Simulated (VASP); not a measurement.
# BaZnPF: formation energy of a vacancy on the Zn site, part 6 of 10

Aim: the formation energy and local structure of a vacancy on the Zn site in BaZnPF. The start is a cell from a database of measured crystal structures.

VASP 6.6.1, plane waves and PAW; the level of theory is named at each step.

So far. Step 5 (Reference Zn): The run ended after 10 ionic steps, 0.007 eV below its first step, once forces and stress met EDIFFG = -0.02. Step 5 (Reference Zn): Energy at zero smearing: -2.20499 eV.

## (6) Relaxing the defect, charge 0

This step: PBE; plane waves and PAW (Ba_sv, Zn, P, F) (VASP 6.6.1).

System of this step: Ba8Zn7P8F8. The cell holds 31 atoms: 8 Ba, 7 Zn, 8 P and 8 F. Cell: a = 8.379 Å, b = 8.379 Å, c = 9.555 Å, α = 90.0°, β = 90.0°, γ = 90.0°. It derives from BaZnPF. Nearest the centre at fractional (0.000, 0.000, 0.000): P20 at 2.48 Å, P16 at 2.49 Å, P18 at 2.54 Å, P21 at 2.58 Å, Zn14 at 2.90 Å, Zn15 at 2.92 Å, Zn13 at 2.95 Å, Zn12 at 2.98 Å.

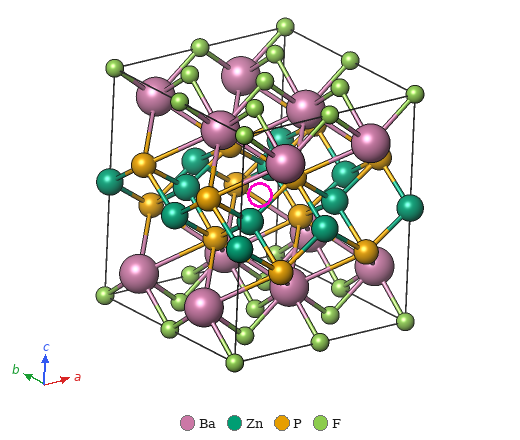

The cell of this step (barium pink, zinc teal, phosphorus orange, fluorine green). A ring marks the centre wherever it is empty. Some periodic images of atoms are drawn too.

Atoms within 3.3 Å of the defect's centre start slightly displaced, with symmetry off, so that a distortion can develop. The atoms relax at the host's fixed cell.

File INCAR:

```
SYSTEM = Ba8Zn7P8F8
PREC = Normal
ENCUT = 400
EDIFF = 1E-05
NELM = 120
ISMEAR = 0
SIGMA = 0.05
LREAL = Auto
ALGO = Fast
GGA = PE
NBANDS = 152
LORBIT = 11
LWAVE = True
LCHARG = .TRUE.
NCORE = 4
LASPH = .TRUE.
IBRION = 2
NSW = 50
ISIF = 2
EDIFFG = -0.03
POTIM = 0.4
MAXMIX = 40
ISYM = 0
```

File POSCAR:

```
Ba8Zn7P8F8
1.0
    8.3788182522      0.0000000000      0.0000000000
    0.0000000000      8.3788182522      0.0000000000
    0.0000000000      0.0000000000      9.5549875554
Ba Zn P F
8 7 8 8
Direct
    0.0000000000      0.2500000000      0.6700992200
    0.0000000000      0.7500000000      0.6700992200
    0.5000000000      0.2500000000      0.6700992200
    0.5000000000      0.7500000000      0.6700992200
    0.2500000000      0.0000000000      0.3299007800
    0.2500000000      0.5000000000      0.3299007800
    0.7500000000      0.0000000000      0.3299007800
    0.7500000000      0.5000000000      0.3299007800
    0.0000000000      0.5000000000      0.0000000000
    0.5000000000      0.0000000000      0.0000000000
    0.5000000000      0.5000000000      0.0000000000
    0.2519364700      0.2507685800      0.0011157700
    0.2476589900      0.7495359200      0.0024614600
    0.7553471700      0.2454919700      0.0047533000
    0.7548188500      0.7527974500      0.0008303200
    0.2488760100      0.0052203800      0.8585516700
    0.2500000000      0.5000000000      0.8523970100
    0.7456736700      0.9999840500      0.8544581500
    0.7500000000      0.5000000000      0.8523970100
    0.0024921500      0.2457603200      0.1455254300
    0.9984373600      0.7458115700      0.1530641200
    0.5000000000      0.2500000000      0.1476029900
    0.5000000000      0.7500000000      0.1476029900
    0.0000000000      0.0000000000      0.5000000000
    0.0000000000      0.5000000000      0.5000000000
    0.5000000000      0.0000000000      0.5000000000
    0.5000000000      0.5000000000      0.5000000000
    0.2500000000      0.2500000000      0.5000000000
    0.2500000000      0.7500000000      0.5000000000
    0.7500000000      0.2500000000      0.5000000000
    0.7500000000      0.7500000000      0.5000000000
```

File KPOINTS:

```
Automatic mesh
0
Gamma
2 2 1
0 0 0
```

PAW data sets: Ba_sv, Zn, P and F (PBE family, release 64).

Started as:

```
> mpirun -np 4 vasp_std
```

What it wrote:

```text
[banner, memory and clock lines left out]
running    4 mpi-ranks, on    1 nodes
 distrk:  each k-point on    4 cores,    1 groups
 distr:  one band on    4 cores,    1 groups

 POSCAR found type information on POSCAR BaZnP F
 POSCAR found :  4 types and      31 ions
 LDA part: xc-table for (Slater+PW92), standard interpolation
 POSCAR, INCAR and KPOINTS ok, starting setup
 FFT: planning ... GRIDC
 FFT: planning ... GRID_SOFT
 FFT: planning ... GRID
 WAVECAR not read
 entering main loop
       N       E                     dE             d eps       ncg     rms          rms(c)
DAV:   1     0.254383531914E+04    0.25438E+04   -0.98754E+04  1224   0.146E+03
DAV:   2     0.269532786743E+03   -0.22743E+04   -0.21802E+04  1312   0.398E+02
DAV:   3    -0.123067496780E+03   -0.39260E+03   -0.38555E+03  1344   0.179E+02
DAV:   4    -0.149159336945E+03   -0.26092E+02   -0.25890E+02  1440   0.463E+01
DAV:   5    -0.150463592806E+03   -0.13043E+01   -0.13021E+01  1864   0.920E+00    0.221E+01
RMM:   6    -0.138435149642E+03    0.12028E+02   -0.53805E+01  1217   0.189E+01    0.149E+01
RMM:   7    -0.138401485361E+03    0.33664E-01   -0.11874E+01  1384   0.829E+00    0.772E+00
RMM:   8    -0.138385857783E+03    0.15628E-01   -0.25569E+00  1458   0.340E+00    0.393E+00
RMM:   9    -0.138405652660E+03   -0.19795E-01   -0.78378E-01  1513   0.260E+00    0.874E-01
RMM:  10    -0.138429773440E+03   -0.24121E-01   -0.33707E-01  1791   0.117E+00    0.557E-01
RMM:  11    -0.138430840959E+03   -0.10675E-02   -0.72241E-02  1942   0.557E-01    0.216E-01
RMM:  12    -0.138434061098E+03   -0.32201E-02   -0.30833E-02  1950   0.253E-01    0.879E-02
RMM:  13    -0.138435201895E+03   -0.11408E-02   -0.99111E-03  2072   0.142E-01    0.422E-02
RMM:  14    -0.138435663149E+03   -0.46125E-03   -0.48864E-03  2021   0.881E-02    0.332E-02
RMM:  15    -0.138435835103E+03   -0.17195E-03   -0.20806E-03  1950   0.607E-02    0.139E-02
WARNING in EDDRMM: call to ZHEGV failed, returncode =   8  4    109
RMM:  16    -0.138435952660E+03   -0.11756E-03   -0.12162E-03  1611   0.395E-02    0.194E-02
RMM:  17    -0.138435995852E+03   -0.43192E-04   -0.54603E-04  1509   0.310E-02    0.513E-03
RMM:  18    -0.138436029153E+03   -0.33301E-04   -0.35905E-04  1164   0.206E-02    0.917E-03
RMM:  19    -0.138436040845E+03   -0.11692E-04   -0.13305E-04  1060   0.158E-02    0.206E-03
RMM:  20    -0.138436050091E+03   -0.92457E-05   -0.10204E-04   971   0.118E-02    0.413E-03
RMM:  21    -0.138436052938E+03   -0.28477E-05   -0.34512E-05   815   0.851E-03
   1 F= -.13843605E+03 E0= -.13843593E+03  d E =-.138436E+03
 curvature:   0.00 expect dE= 0.000E+00 dE for cont linesearch  0.000E+00
 trial: gam= 0.00000 g(F)=  0.661E-01 g(S)=  0.000E+00 ort = 0.000E+00 (trialstep = 0.100E+01)
 search vector abs. value=  0.661E-01
 bond charge predicted
       N       E                     dE             d eps       ncg     rms          rms(c)
DAV:   1    -0.138487725159E+03   -0.51675E-01   -0.75812E+00  1336   0.607E+00    0.511E-01
RMM:   2    -0.138493831906E+03   -0.61067E-02   -0.69241E-02  1216   0.720E-01    0.264E-01
RMM:   3    -0.138495265384E+03   -0.14335E-02   -0.15021E-02  1328   0.334E-01    0.286E-01
RMM:   4    -0.138496584681E+03   -0.13193E-02   -0.63737E-03  1366   0.212E-01    0.464E-01
RMM:   5    -0.138498759157E+03   -0.21745E-02   -0.57183E-03  1388   0.193E-01    0.678E-01
RMM:   6    -0.138496577425E+03    0.21817E-02   -0.21777E-03  1227   0.157E-01    0.468E-01
RMM:   7    -0.138494965432E+03    0.16120E-02   -0.48152E-03  1323   0.162E-01    0.275E-01
RMM:   8    -0.138494657656E+03    0.30778E-03   -0.70289E-03  1493   0.213E-01    0.446E-02
RMM:   9    -0.138494629665E+03    0.27991E-04   -0.52237E-04  1256   0.711E-02    0.392E-02
RMM:  10    -0.138494632251E+03   -0.25866E-05   -0.14010E-04  1447   0.318E-02    0.181E-02
RMM:  11    -0.138494633818E+03   -0.15668E-05   -0.44045E-05   992   0.142E-02
   2 F= -.13849463E+03 E0= -.13849449E+03  d E =-.585809E-01
[... from here on, the cycles between the ionic steps are left out ...]
   3 F= -.13857134E+03 E0= -.13857104E+03  d E =-.135286E+00
   4 F= -.13857225E+03 E0= -.13857190E+03  d E =-.136195E+00
   5 F= -.13858502E+03 E0= -.13858471E+03  d E =-.127729E-01
[...]
WARNING in EDDRMM: call to ZHEGV failed, returncode =   6  3    127
   6 F= -.13859847E+03 E0= -.13859820E+03  d E =-.262231E-01
   7 F= -.13859901E+03 E0= -.13859875E+03  d E =-.267611E-01
   8 F= -.13860443E+03 E0= -.13860408E+03  d E =-.542047E-02
   9 F= -.13860576E+03 E0= -.13860531E+03  d E =-.674997E-02
  10 F= -.13860577E+03 E0= -.13860530E+03  d E =-.675917E-02
  11 F= -.13860666E+03 E0= -.13860611E+03  d E =-.894980E-03
 trial-energy change:   -0.000895  1 .order   -0.000891   -0.001202   -0.000580
 step:   5.5352(harm=  5.5352)  dis= 0.00644  next Energy=  -138.606928 (dE=-0.116E-02)
 bond charge predicted
       N       E                     dE             d eps       ncg     rms          rms(c)
DAV:   1    -0.138606451407E+03    0.21595E-03   -0.52362E-01  1264   0.187E+00    0.991E-02
RMM:   2    -0.138606858830E+03   -0.40742E-03   -0.44364E-03  1246   0.195E-01    0.362E-02
RMM:   3    -0.138606913795E+03   -0.54965E-04   -0.62584E-04  1449   0.666E-02    0.306E-02
RMM:   4    -0.138606922886E+03   -0.90903E-05   -0.11634E-04  1318   0.239E-02    0.299E-02
RMM:   5    -0.138606922432E+03    0.45330E-06   -0.18150E-05   731   0.976E-03
  12 F= -.13860692E+03 E0= -.13860629E+03  d E =-.115451E-02
 curvature:  -3.44 expect dE=-0.607E-03 dE for cont linesearch -0.113E-07
 trial: gam= 0.37659 g(F)=  0.177E-03 g(S)=  0.000E+00 ort =-0.131E-05 (trialstep = 0.340E+01)
 search vector abs. value=  0.249E-03
 reached required accuracy - stopping structural energy minimisation
 writing wavefunctions
```

Run time: 4.2 min. Hardware: 4 MPI ranks of Intel Xeon Platinum 8488C (Sapphire Rapids), shared host; peak memory 0.8 GiB.

OUTCAR, selected parts (step 6):

```text
   k-points           NKPTS =      4   k-points in BZ     NKDIM =      4   number of bands    NBANDS=    152

   NELECT =     260.0000    total number of electrons

 E-fermi :   2.7199

 k-point     1 :       0.0000    0.0000    0.0000
  band No.  band energies     occupation
    ...
    125       2.0414      2.00000
    126       2.1058      2.00000
    127       2.2651      2.00000
    128       2.2689      2.00000
    129       2.4370      2.00000
    130       2.9121      0.00000
    131       2.9131      0.00000
    132       3.6696      0.00000
    133       4.6059      0.00000
    134       4.9340      0.00000
    ...

  Total      -10.5283291    -10.5256840     -9.1591665      0.0033773      0.0006353      0.0096549
  in kB      -25.1463160    -25.1399984    -21.8761489      0.0080665      0.0015173      0.0230601
  external PRESSURE =     -24.0541544 kB  Pullay stress =       0.0000000 kB

 POSITION                                       TOTAL-FORCE (eV/Angst)
 -----------------------------------------------------------------------------------
      8.37850      2.08405      6.42481         0.004400      0.010686     -0.000134
      8.37842      6.29160      6.42433         0.000320     -0.010601     -0.002087
      4.18967      2.08227      6.39358        -0.002884      0.017721     -0.000216
      4.18812      6.29424      6.39331         0.002342     -0.019155     -0.006512
      2.08711      8.37823      3.13831         0.007327     -0.000192      0.003092
      2.08636      4.18825      3.17472         0.011289     -0.001550     -0.002629
      6.29254      8.37755      3.14014        -0.009254     -0.003214     -0.000051
      6.29374      4.18700      3.17440        -0.012878      0.002358      0.003637
      0.00183      4.18384      0.02031        -0.000161      0.005249      0.016711
      4.18524      8.37611      9.54854         0.015507      0.000597     -0.015948
      4.19931      4.19404      0.00728        -0.006625     -0.001726      0.000839
      2.00023      1.99854      0.00652        -0.004466     -0.004151      0.002420
      1.98979      6.38784      0.01063        -0.001980     -0.005373      0.005477
      6.39573      1.98441      0.00561        -0.010613     -0.000551     -0.006748
      6.39399      6.38718      0.00768        -0.003491      0.000895      0.000158
      2.14507      0.00040      8.16603        -0.014830     -0.000701     -0.005787
      2.09331      4.19234      8.17790         0.001451     -0.002351      0.010751
      6.22822      8.37398      8.15922         0.021305      0.003129      0.006443
      6.29315      4.18658      8.17413        -0.002141     -0.002718      0.012918
      0.00461      2.14209      1.40665        -0.002200     -0.002410      0.001026
      8.37856      6.22412      1.41208         0.008609      0.015882     -0.008958
      4.19662      2.09014      1.38818        -0.004148     -0.000220     -0.006795
      4.19281      6.29099      1.39626        -0.001710      0.000797     -0.016925
      0.00011      8.37793      4.78092         0.000885     -0.001046      0.003811
[...]
-----------------------------------------------------------------------------------
    total drift:                                0.032280      0.005103      0.054369

  FREE ENERGIE OF THE ION-ELECTRON SYSTEM (eV)
  ---------------------------------------------------
  free  energy   TOTEN  =      -138.6069224323 eV

  energy  without entropy=     -138.6056475841  energy(sigma->0) =     -138.60628501

[... 4 parts as in an earlier step ...]

[... 8 further parts left out ...]
```

Relaxation path:

```tsv
step	energy less that of the first step (eV)	largest force (eV/Å)
1	0.0000	0.5384
2	-0.0586	0.4300
3	-0.1353	0.1587
4	-0.1362	0.1704
5	-0.1490	0.1401
6	-0.1624	0.1027
7	-0.1630	0.0956
8	-0.1684	0.0524
9	-0.1697	0.0468
10	-0.1697	0.0492
11	-0.1706	0.0335
12	-0.1709	0.0225
```

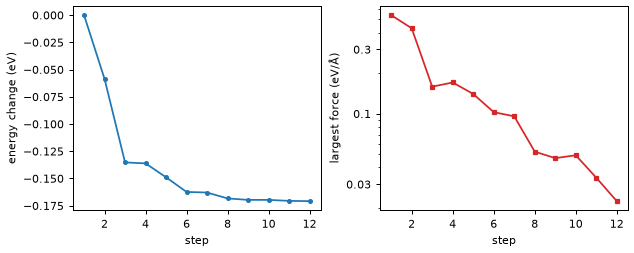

Energy and largest force along the relaxation.

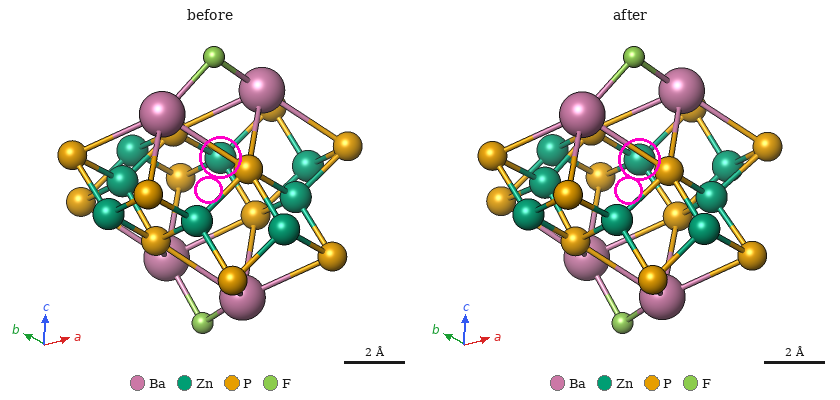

Before and after: the atoms that start within 5 Å of the centre. Zn12, which moves most, is ringed if it is among them. A ring with no atom in it marks the empty centre.

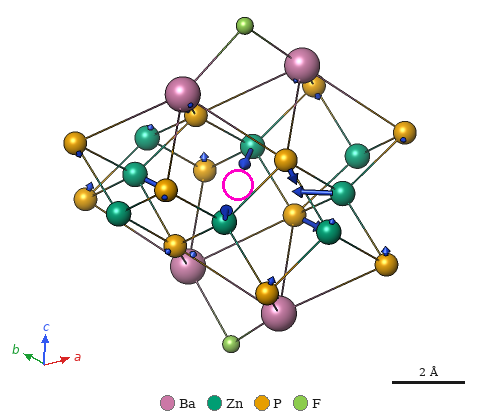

Displacements in the relaxation near the centre, exaggerated; the longest in the cell stands for 0.15 Å. A ring marks the centre wherever it is empty.

The atoms that moved most (Å):

```tsv
atom	dx	dy	dz	length
Zn12	-0.111	-0.103	-0.004	0.151
Zn13	-0.085	0.108	-0.013	0.138
Zn14	0.067	-0.073	-0.040	0.106
Zn15	0.070	0.080	0.000	0.106
P20	-0.016	0.083	0.016	0.086
P16	0.060	-0.043	-0.037	0.083
P21	0.013	-0.025	-0.050	0.058
F25	0.000	-0.002	0.047	0.047
```

The relaxed structure:

```xyz
31
Lattice="8.3788 0.0000 0.0000 0.0000 8.3788 0.0000 0.0000 0.0000 9.5550" Properties=species:S:1:pos:R:3 pbc="T T T"
Ba   -0.0003    2.0840    6.4248
Ba   -0.0004    6.2916    6.4243
Ba    4.1897    2.0823    6.3936
Ba    4.1881    6.2942    6.3933
Ba    2.0871   -0.0006    3.1383
Ba    2.0864    4.1882    3.1747
Ba    6.2925   -0.0013    3.1401
Ba    6.2937    4.1870    3.1744
Zn    0.0018    4.1838    0.0203
Zn    4.1852   -0.0027   -0.0065
Zn    4.1993    4.1940    0.0073
Zn    2.0002    1.9985    0.0065
Zn    1.9898    6.3878    0.0106
Zn    6.3957    1.9844    0.0056
Zn    6.3940    6.3872    0.0077
P     2.1451    0.0004    8.1660
P     2.0933    4.1923    8.1779
P     6.2282    8.3740    8.1592
P     6.2931    4.1866    8.1741
P     0.0046    2.1421    1.4067
P     8.3786    6.2241    1.4121
P     4.1966    2.0901    1.3882
P     4.1928    6.2910    1.3963
F     0.0001   -0.0009    4.7809
F     0.0005    4.1875    4.8245
F     4.1885   -0.0009    4.7416
F     4.1891    4.1881    4.7855
F     2.0849    2.0837    4.7826
F     2.0847    6.2935    4.7819
F     6.2931    2.0829    4.7828
F     6.2924    6.2926    4.7827
```

This step gave:

| Property | Result |
| --- | --- |
| electronic cycles | 100 |
| electrons | 260 |
| free energy (TOTEN) | -138.6069 eV |
| energy at zero smearing | -138.6063 eV |
| Fermi energy | 2.720 eV |

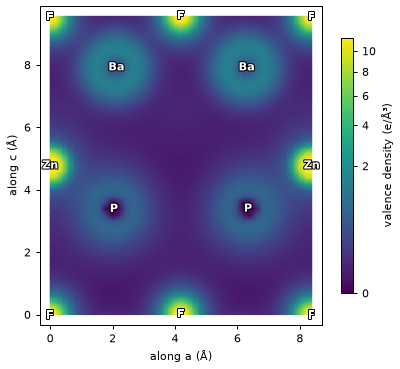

Valence density in the ac plane at fractional y = 0.000, through the centre, with atoms of Ba and Zn and P and F within 0.45 Å of it. It is the smooth field of the valence electrons, not physical close to the nuclei. The colour scale is stretched toward low values.

The run ended after 12 ionic steps, 0.171 eV below its first step, once the forces on the free atoms met EDIFFG = -0.03.

The 4 first neighbours (P) lie 2.53 Å from the site in the perfect crystal and 2.56 Å on average after the relaxation (+1.6 %).

Levels at the Fermi energy are partly filled: the carrier is shared among close levels or spread over a band.

[end of part 6 of 10]

[Lines on the potential files, build, host, timing and source positions are cut from VASP's logs without a mark.]

[Logs are printed without paths, hosts, clocks, repeated set-up lines and the standing remarks that a program may print on its own settings, such as how far it seeks lower states.]

[Hosts, paths, dates, database ids (printed as entryN), source tags and the programs' standing remarks are cut or masked in the printed files.]

[Runs that stopped without an error message from VASP are left out.]

[In band tables of VASP the shares of atoms and orbitals are scaled to a sum of 1 inside the atoms' spheres.]
